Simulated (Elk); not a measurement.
## Electronic structure of magnetic NaFeO2

Wanted: the exchange-split electronic structure of NaFeO2.

Method: PBE with U = 4.50 eV on Fe d; all-electron APW+lo, Dirac cores, scalar-relativistic bands, in Elk 11.2.3 (patched build).

The database entry behind the starting cell differs from later determinations by our own check (an axis about 1.0 % short against later determinations), so it need not match the best structure at ambient conditions.

## 1. The starting structure

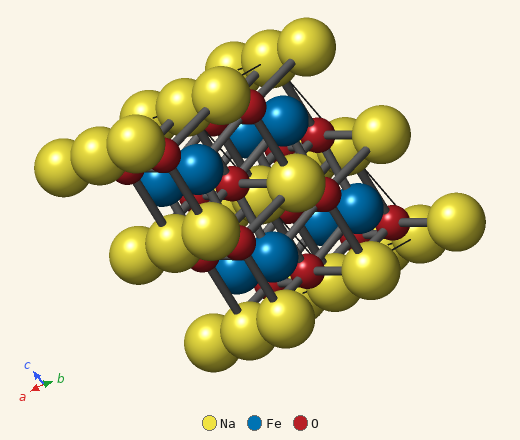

Start, viewed slightly off an axis; sodium yellow, iron blue, oxygen red. 2×2×1 cells are drawn. Bonds to atoms that aren't drawn are left out. Some periodic images of atoms are drawn too.

As a file:

```cif
data_structure
_symmetry_space_group_name_H-M 'P 1'
_symmetry_Int_Tables_number 1
_cell_length_a 5.5900
_cell_length_b 5.5900
_cell_length_c 11.1800
_cell_angle_alpha 31.330
_cell_angle_beta 31.330
_cell_angle_gamma 31.330
_cell_volume 83.83
loop_
_atom_site_label
_atom_site_type_symbol
_atom_site_fract_x
_atom_site_fract_y
_atom_site_fract_z
_atom_site_occupancy
Na1 Na 0.00000 0.00000 0.00000 1
Na2 Na 0.00000 0.00000 0.50000 1
Fe3 Fe 0.50000 0.50000 0.25000 1
Fe4 Fe 0.50000 0.50000 0.75000 1
O5 O 0.77800 0.77800 0.38900 1
O6 O 0.77800 0.77800 0.88900 1
O7 O 0.22200 0.22200 0.11100 1
O8 O 0.22200 0.22200 0.61100 1
```

## 2. Ground-state run

Bands and densities of states are read from a converged potential, so the magnetic state comes first.

This is the lowest of the starts that converged (antiferro q=(0,0,1/2) +-). Its cell is doubled, so bands are folded, the special points are those of the doubled cell and densities of states count per doubled cell.

The last three numbers of an atom's line are a seed field in its sphere. It points against the wanted moment and shrinks by the factor reducebf each loop.

File elk.in:

```
tasks
  0

xctype
  20

rgkmax
  7.0

nempty
  8

swidth
  0.001837

reducebf
  0.6

epsengy
  1e-05

maxscl
  100

lmaxi
  3

spinpol
  .true.

sppath
  './'

avec
  2.85229378949 1.64677258704 10.03700906533
  -2.85229378949 1.64677258704 10.03700906533
  0.00000000000 -6.58709034853 20.07401813066

atoms
  3
  'Na.in'
  2
  0.0000000000 0.0000000000 0.0000000000   0.000000 0.000000 0.000000
  0.0000000000 0.0000000000 0.5000000000   0.000000 0.000000 0.000000
  'Fe.in'
  2
  0.5000000000 0.5000000000 0.2500000000   0.000000 0.000000 -0.400000
  0.5000000000 0.5000000000 0.7500000000   0.000000 0.000000 0.400000
  'O.in'
  4
  0.7780000000 0.7780000000 0.3890000000   0.000000 0.000000 0.000000
  0.7780000000 0.7780000000 0.8890000000   0.000000 0.000000 0.000000
  0.2220000000 0.2220000000 0.1110000000   0.000000 0.000000 0.000000
  0.2220000000 0.2220000000 0.6110000000   0.000000 0.000000 0.000000

ngridk
  10 10 5

dft+u
  1 1
  2 2 0.165372 0.000000
```

The run is started by

```bash
OMP_NUM_THREADS=8 elk
```

Numbers of over 12 decimals in the logs are rounded to 6 here.

The program printed:

```text
Warning(init1): few empty states an atom for a second variation :    8.000000000
 they are its basis, with spin, DFT+U, afieldc (12 by default), in Hartree-Fock and RDMFT; 30 and more for pressures
Warning(gndstate): forces or DFT+U at lmaxo under 8 : 6
  [figures from our tests cut]: type lmaxo 8 and lmaxapw 10

--- INFO.OUT ---
┌─────────────────────────┐
│ Elk code version 11.2.3 │
└─────────────────────────┘

All units are atomic (Hartree, Bohr, etc.)

┌─────────────────────────────────────────────────┐
│ Ground-state run starting from atomic densities │
└─────────────────────────────────────────────────┘

Lattice vectors :
   2.852293789       1.646772587       10.03700907
  -2.852293789       1.646772587       10.03700907
   0.000000000      -6.587090349       20.07401813

Species : 1 (Na)
 parameters loaded from : Na.in
 name : sodium
 nuclear charge    :   -11.00000000
 electronic charge :    11.00000000
 atomic mass :    41907.78703
 muffin-tin radius :    2.200000000
 number of radial points in muffin-tin :    793
 inner part over the whole radius :   0.9883648912E-02
 number on inner part of muffin-tin    :    551
 approximate nuclear radius :   0.5574345702E-04
 number of mesh points to nuclear radius :    238
 atomic positions (lattice), magnetic fields (Cartesian) :
  1 :   0.00000000  0.00000000  0.00000000    0.00000000  0.00000000  0.00000000
  2 :   0.00000000  0.00000000  0.50000000    0.00000000  0.00000000  0.00000000

Species : 2 (Fe)
 parameters loaded from : Fe.in
 name : iron
 nuclear charge    :   -26.00000000
 electronic charge :    26.00000000
 atomic mass :    101799.2075
 muffin-tin radius :    2.080570886
 number of radial points in muffin-tin :    993
 inner part over the whole radius :   0.9850410839E-02
 number on inner part of muffin-tin    :    697
 approximate nuclear radius :   0.7160107270E-04
 number of mesh points to nuclear radius :    335
 atomic positions (lattice), magnetic fields (Cartesian) :
  1 :   0.50000000  0.50000000  0.25000000    0.00000000  0.00000000 -0.40000000
  2 :   0.50000000  0.50000000 -0.25000000    0.00000000  0.00000000  0.40000000

Species : 3 (O)
 parameters loaded from : O.in
 name : oxygen
 nuclear charge    :   -8.000000000
 electronic charge :    8.000000000
 atomic mass :    29165.12205
 muffin-tin radius :    1.560428165
 number of radial points in muffin-tin :    593
 inner part over the whole radius :   0.9911600907E-02
 number on inner part of muffin-tin    :    406
 approximate nuclear radius :   0.5115538663E-04
 number of mesh points to nuclear radius :    175
 atomic positions (lattice), magnetic fields (Cartesian) :
  1 :  -0.22200000 -0.22200000  0.38900000    0.00000000  0.00000000  0.00000000
  2 :  -0.22200000 -0.22200000 -0.11100000    0.00000000  0.00000000  0.00000000
  3 :   0.22200000  0.22200000  0.11100000    0.00000000  0.00000000  0.00000000
  4 :   0.22200000  0.22200000 -0.38900000    0.00000000  0.00000000  0.00000000

Total number of atoms per unit cell :    8
Total muffin-tin volume :    228.3176277
 ratio of muffin-tin to unit cell volume :   0.4035766172

Spin treatment :
 spin-polarised
 global magnetic field (Cartesian) :    0.000000000       0.000000000       0.000000000
 collinear magnetisation in z-direction

Number of Bravais lattice symmetries :    4
Number of crystal symmetries         :    8
Crystal has inversion symmetry
Real symmetric eigensolver will be used

k-point grid :     10    10     5
k-point offset :    0.000000000       0.000000000       0.000000000
k-point set is reduced with full crystal symmetry group
Total number of k-points :      141

Muffin-tin radius times maximum |G+k| :    7.000000000
 using average radius
Maximum |G+k| for APW functions       :    3.783054158
Maximum (1/2)|G+k|²                   :    7.155749380
Maximum |G| for potential and density :    12.00000000
Constant for pseudocharge density :    7
 order of it for each species :   14  14  14
 order of it for pair densities of each species (exact exchange by exxq0 0: 14) :   14  12   5
Radial integration step length :    1

G-vector grid sizes :     42    42    81
Number of G-vectors :    16493

Maximum angular momentum used for
 APW functions            :    8
 outer part of muffin-tin :    6
 inner part of muffin-tin :    3

Number of empty states         :     64
Total number of valence states :    204
Total number of core states    :     32

Third-order local-orbitals added for an l without core states : T
Total number of local-orbitals :    100

Exchange-correlation functional :     20     0     0
 Perdew-Burke-Ernzerhof, Phys. Rev. Lett. 77, 3865 (1996)
 gradient requirement :    1
 generalised gradient approximation (GGA)

DFT+U calculation
 fully localised limit (FLL)
 see Phys. Rev. B 52, R5467 (1995)
 species : 2 (Fe), l = 2, U =   0.16537200, J =   0.00000000

Smearing type :    3
 Fermi-Dirac
Smearing width :   0.1837000000E-02
Effective electronic temperature (K) :    580.0787206

Mixing type :    3
 Broyden mixing, J. Phys. A: Math. Gen. 17, L317 (1984)

Kohn-Sham potential initialised from atomic data

┌──────────────────────────────┐
│ Self-consistent loop started │
└──────────────────────────────┘

┌─────────────────┐
│ Loop number : 1 │
└─────────────────┘

Energies :
 Fermi                       :     0.126342
 sum of occupied eigenvalues :     -1806.1564263309
 electron kinetic            :      3204.6328797308
 core electron kinetic       :      2758.6196196813
 Coulomb                     :     -6201.6520704598
 Coulomb potential           :     -4781.2280519779
 nuclear-nuclear             :     -499.95702175933
 electron-nuclear            :     -6638.9799858908
 Hartree                     :      937.28493719028
 Madelung                    :     -3811.0380444709
 xc potential                :     -229.16991398245
 xc effective B-field        :    -0.566547
 external B-field            :      0.000000
 exchange                    :     -171.14798367037
 correlation                 :     -4.268789
 DFT+U                       :     0.661060
 electron entropic           :    -0.12939495653809E-02
 total energy                :     -3171.7761977849
 (external B-field energy excluded from total)

Density of states at Fermi energy :    106.6928405
 (states/Hartree/unit cell)

Estimated indirect band gap :   0.1788635312E-03
 from k-point 72 to k-point 81
Estimated direct band gap   :   0.1705058708E-02
 at k-point 16

Charges :
 core                        :    32.00000000
 valence                     :    74.00000000
 interstitial                :    8.484392265
 muffin-tins (core leakage)
  species : 1 (Na)
   atom 1                    :    10.02044881     ( -0.9715865668E-07)
   atom 2                    :    10.02044881     ( -0.9715865668E-07)
  species : 2 (Fe)
   atom 1                    :    23.65480241     ( -0.2176080702E-06)
   atom 2                    :    23.65480241     ( -0.2176080702E-06)
  species : 3 (O)
   atom 1                    :    7.541276324     ( -0.9324252748E-07)
   atom 2                    :    7.541276324     ( -0.9324252748E-07)
   atom 3                    :    7.541276324     ( -0.9324252748E-07)
   atom 4                    :    7.541276324     ( -0.9324252748E-07)
 total in muffin-tins        :    97.51560773
 total calculated charge     :    105.9958230
 total charge                :    106.0000000
 error                       :   0.4176997033E-02

Moments :
 interstitial                :  -0.1624711317E-16
 muffin-tins
  species : 1 (Na)
   atom 1                    :    0.000000000
   atom 2                    :    0.000000000
  species : 2 (Fe)
   atom 1                    :    3.646472483
   atom 2                    :   -3.646472483
  species : 3 (O)
   atom 1                    :   0.3911337597E-01
   atom 2                    :  -0.3911337597E-01
   atom 3                    :   0.3911337597E-01
   atom 4                    :  -0.3911337597E-01
 total in muffin-tins        :    0.000000000
 total moment                :  -0.1624711317E-16

[... earlier loops left out ...]

┌──────────────────┐
│ Loop number : 26 │
└──────────────────┘

Energies :
 Fermi                       :     0.235508
 sum of occupied eigenvalues :     -1796.5394478302
 electron kinetic            :      3206.4046165235
 core electron kinetic       :      2758.2056456294
 Coulomb                     :     -6203.3807844108
 Coulomb potential           :     -4776.1070926648
 nuclear-nuclear             :     -499.95702175933
 electron-nuclear            :     -6647.3854743689
 Hartree                     :      943.96171171744
 Madelung                    :     -3815.3272380784
 xc potential                :     -226.09830600228
 xc effective B-field        :    -0.738666
 external B-field            :      0.000000
 exchange                    :     -170.92263181458
 correlation                 :     -4.281680
 DFT+U                       :     0.779988
 electron entropic           :    -0.19323807001567E-09
 total energy                :     -3171.4004915475
 (external B-field energy excluded from total)

Density of states at Fermi energy :   0.3009317360E-05
 (states/Hartree/unit cell)

Estimated indirect band gap :   0.6407001742E-01
 from k-point 127 to k-point 71
Estimated direct band gap   :   0.6696099963E-01
 at k-point 127

Charges :
 core                        :    32.00000000
 valence                     :    74.00000000
 interstitial                :    9.268367699
 muffin-tins (core leakage)
  species : 1 (Na)
   atom 1                    :    10.09234676     ( -0.9715865890E-07)
   atom 2                    :    10.09234676     ( -0.9715865890E-07)
  species : 2 (Fe)
   atom 1                    :    24.06917047     ( -0.2176091822E-06)
   atom 2                    :    24.06917047     ( -0.2176091822E-06)
  species : 3 (O)
   atom 1                    :    7.102149456     ( -0.8715985933E-07)
   atom 2                    :    7.102149456     ( -0.8715985933E-07)
   atom 3                    :    7.102149456     ( -0.8715985933E-07)
   atom 4                    :    7.102149456     ( -0.8715985933E-07)
 total in muffin-tins        :    96.73163230
 total calculated charge     :    105.9963129
 total charge                :    106.0000000
 error                       :   0.3687086683E-02

Moments :
 interstitial                :  -0.4745273374E-16
 muffin-tins
  species : 1 (Na)
   atom 1                    :    0.000000000
   atom 2                    :    0.000000000
  species : 2 (Fe)
   atom 1                    :    4.131545611
   atom 2                    :   -4.131545611
  species : 3 (O)
   atom 1                    :   0.7615220128E-01
   atom 2                    :  -0.7615220128E-01
   atom 3                    :   0.7615220128E-01
   atom 4                    :  -0.7615220128E-01
 total in muffin-tins        :    0.000000000
 total moment                :  -0.4745273374E-16

┌──────────────────────────────┐
│ Self-consistent loop stopped │
└──────────────────────────────┘

Warning : forces or DFT+U at lmaxo under 8 : 6

Wrote STATE.OUT
```

It took 27 min on 8 threads of Arm Neoverse V1, shared host; peak memory 1.1 GiB.

Spin moment in the muffin-tin sphere by atom:

```
atom  spin moment in the muffin-tin sphere (μB)
 Na1                                       0.00
 Na2                                       0.00
 Fe3                                       4.13
 Fe4                                      -4.13
  O5                                       0.08
  O6                                      -0.08
  O7                                       0.08
  O8                                      -0.08
```

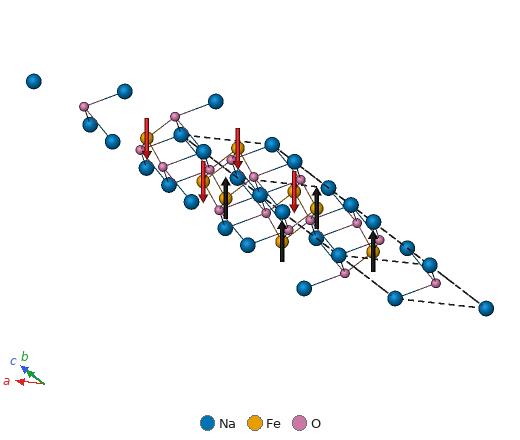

Spin moment in the muffin-tin sphere as arrows, the longest 4.13 μB. Up and down stand for the sign. Arrows give size and sign along the axis of quantisation, drawn up and down the page. The two directions have two colours. Bonds to atoms that aren't drawn are left out. 2×2×1 cells are drawn. Some periodic images of atoms are drawn too.

Read from the output:

```
density of states at the Fermi level : 1.11e-7 states/eV/cell
moment between the spheres           : 0 μB
magnetization                        : 0 μB
final state                          : antiferromagnetic
```

## 3. Levels along a path and on the mesh

The potential is kept. Point names follow a standard table for this cell's lattice and can differ from other conventions. The density of states is interpolated from the levels on the mesh (so its value at the Fermi level can differ from the smeared one of the ground-state run), and the bands are solved anew along a path of special points.

elk.in: that of step 2 with these lines changed.

```diff
@@ -1,3 +1,5 @@
 tasks
-  0
+  10
+  20
+  15
 
@@ -46,4 +48,4 @@
   2
-  0.5000000000 0.5000000000 0.2500000000   0.000000 0.000000 -0.400000
-  0.5000000000 0.5000000000 0.7500000000   0.000000 0.000000 0.400000
+  0.5000000000 0.5000000000 0.2500000000   0.000000 0.000000 -0.000400
+  0.5000000000 0.5000000000 0.7500000000   0.000000 0.000000 0.000400
   'O.in'
@@ -61 +63,15 @@
   2 2 0.165372 0.000000
+
+wplot
+  300 60 1
+  -0.35000 0.25000
+
+plot1d
+  7 84
+  0.00000000 0.00000000 0.00000000
+  -0.27018924 0.27018924 0.00000000
+  -0.72981076 -0.27018924 -1.00000000
+  -0.50000000 -0.50000000 -1.00000000
+  0.00000000 0.00000000 0.00000000
+  -0.50000000 -0.50000000 -0.50000000
+  -0.73654051 -0.26345949 -0.50000000
```

The run is started by

```bash
OMP_NUM_THREADS=8 elk
```

The program printed:

```text
┌─────────────────────────────────┐
│ Elk code version 11.2.3 started │
└─────────────────────────────────┘

Info(readinput): the functional depends on the density's gradient
 muffin-tin radial points multiplied by    2.00000
 (not where nrmtscf is given)

┌───────────────────┐
│ Current task : 10 │
└───────────────────┘
Info(checkmt): changed muffin-tin radius of species 2 (Fe) from   2.4000 to   2.0806
Info(checkmt): changed muffin-tin radius of species 3 (O) from   1.8000 to   1.5604

Info(writedos):
 Total density of states written to TDOS.OUT

 Partial density of states written to PDOS_Sss_Aaaaa.OUT
 for all species and atoms

 Spin-quantisation axis :    0.000000000       0.000000000       1.000000000

 Eigenvalues of a random matrix symmetrised with the site
 symmetries in the Yₗₘ basis written to ELMIREP.OUT for all
 species and atoms. Degenerate eigenvalues correspond to
 irreducible representations of each site symmetry group

 Interstitial density of states written to IDOS.OUT

 Fermi energy is at zero in plots

 DOS units are states/Hartree/unit cell

┌───────────────────┐
│ Current task : 20 │
└───────────────────┘

Info(bandstr):
 Band structure plot written to BAND.OUT

 Fermi energy is at zero in plot

 Vertex location lines written to BANDLINES.OUT

┌───────────────────┐
│ Current task : 15 │
└───────────────────┘

Warning(init1): few empty states an atom for a second variation :    8.000000000
 they are its basis, with spin, DFT+U, afieldc (12 by default), in Hartree-Fock and RDMFT; 30 and more for pressures

Info(writelsj):
 muffin-tin L, S and J expectation values written to LSJ.OUT

┌──────────────────┐
│ Elk code stopped │
└──────────────────┘
```

Run time: 2.8 min. Hardware: 8 threads; peak memory 1.5 GiB; 16 min of CPU time.

The electronic bands at the labelled points (eV, zero at the Fermi level; # counts the bands kept):

```
point  up #16  up #17  up #18  up #19  down #16  down #17  down #18  down #19
    Γ   -1.40   -1.23    1.10    1.40     -1.40     -1.23      1.10      1.40
    C   -1.53   -1.47    0.87    1.64     -1.53     -1.47      0.87      1.64
   C2   -1.53   -1.47    0.87    1.64     -1.53     -1.47      0.87      1.64
   Y2   -1.22   -1.22    1.04    1.36     -1.22     -1.22      1.04      1.36
    Γ   -1.40   -1.23    1.10    1.40     -1.40     -1.23      1.10      1.40
   M2   -2.00   -0.82    0.96    1.46     -2.00     -0.82      0.96      1.46
    D   -2.03   -1.22    1.09    1.48     -2.03     -1.22      1.09      1.48
```

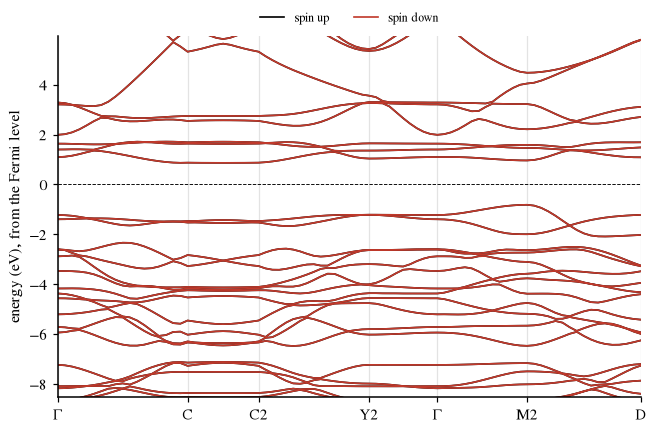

Electronic bands along the path; the two colours are the two spins.

The density of states has structure finer than the step of the table below, so its rows give means over 1 eV, whole bins alone (the curve runs from -9.52 to 6.75 eV). Peaks (eV: height): up = down -8.3: 4.62, -7.9: 4.51, -1.3: 4.44, 1.6: 6.96; Na1 p up -5.7: 0.0117, 2.4: 0.0133, 5.3: 0.0522, 6.1: 0.0561; Na1 p down -5.7: 0.0117, 2.4: 0.0133, 5.3: 0.0522, 6.1: 0.0561; Fe3 d up -8.5: 2.46, -8.3: 2.74, -7.9: 2.88, -7.3: 2.14; Fe3 d down 1.2: 2.47, 1.6: 5.73, 2.5: 2.30, 2.9: 2.31.

The density of states by energy, zero at the Fermi level; means over each step; values in states/eV/cell:

```
energy (eV)  up = down  Na1 p up  Na1 p down  Fe3 d up  Fe3 d down  O5 p up  O5 p down
         -9      0.654    5.0e-4      5.0e-4     0.397     0.00332   0.0522     0.0111
         -8       3.58   0.00349     0.00349      2.28      0.0326    0.169      0.131
         -7      0.770    5.8e-4      5.8e-4     0.575     0.00623   0.0255     0.0145
         -6       2.29   0.00557     0.00557     0.311      0.0881    0.225      0.274
         -5       2.43   0.00510     0.00510     0.359       0.179    0.180      0.375
         -4       2.78   0.00665     0.00664     0.244       0.210    0.453      0.302
         -3       2.34   0.00701     0.00701    0.0876      0.0653    0.342      0.415
         -2       1.06   0.00403     0.00403     0.215      0.0367    0.185     0.0883
         -1       1.08   0.00260     0.00260     0.267      0.0310    0.166      0.119
          0          0         0           0         0           0        0          0
          1       1.61    8.3e-4      8.3e-4   0.00772        1.26   0.0261     0.0338
          2       1.91   0.00258     0.00258   0.00724        1.45   0.0299     0.0487
          3       1.62   0.00469     0.00469   0.00416        1.05   0.0507     0.0824
          4      0.458   0.00748     0.00748   0.00274      0.0617   0.0222     0.0293
          5      0.737    0.0309      0.0309   0.00376      0.0404   0.0319     0.0338
          6      0.694    0.0417      0.0417   0.00392      0.0195   0.0256     0.0269
```

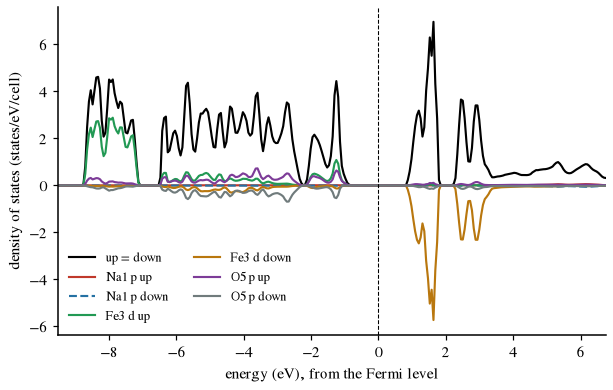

Density of states, plotted against energy. Down spins are drawn negative.

## 4. Results

```json
{
 "state": "antiferromagnetic",
 "largest moment": "4.13 μB"
}
```

What this shows: Right at the Fermi level (the table gives means over its steps) the density of states is 0 states/eV a cell for spin up and 0 for spin down: a gap in both channels. Within the window shown, the centres of the Fe3 d states of the two spins lie 7.7 eV apart, a rough measure of the splitting of the spins, to which the U adds. The state is the lowest of the starts that converged. These are Kohn–Sham levels without spin–orbit coupling. With a GGA and lmaxo under 10 this build's totals carry angular errors that reach some ten meV an atom in oxides, so smaller differences are in doubt.

[Logs and program files are shortened in this print: banners, set-up blocks, solver, clock and traceback lines can be left out without a mark of their own.]

[Logs are printed without paths, hosts, clocks, repeated set-up lines and the standing remarks that a program may print on its own settings, such as how far it seeks lower states.]

[Hosts, paths, dates, database ids (printed as entryN), source tags and the programs' standing remarks are cut or masked in the printed files.]

[Where a cell is said to come from a database of computed structures, the database is the Materials Project.]
